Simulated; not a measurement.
# Free energy of Li against volume

Lithium (Li) in the cubic space group Im3̄m. Phonons at six volumes (PBE) give the vibrational free energy that is added to the static energy. Triangles mark the minima; the curves are shifted so that they don't overlap.

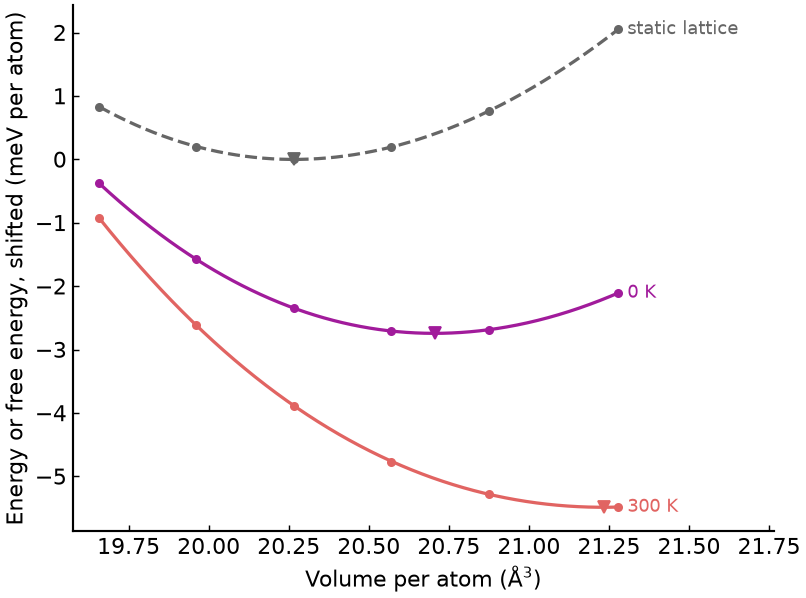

Zero-point vibrations alone move the best volume from 20.27 to 20.71 Å³ per atom, by 2.17 %. At 300 K the minimum lies at 21.23 Å³, 2.6 % above that at 0 K. Where phonons soften on expansion, a larger volume gains entropy, and with temperature that outweighs the elastic cost.

Values given without a source come from calculations.

Measured cost: 23 s on 4 threads of Arm Neoverse V2, shared host (DFPT phonons, PBE, Li, 1 atom, k-mesh 16×16×16, cutoff 420 eV, q-mesh 4×4×4).
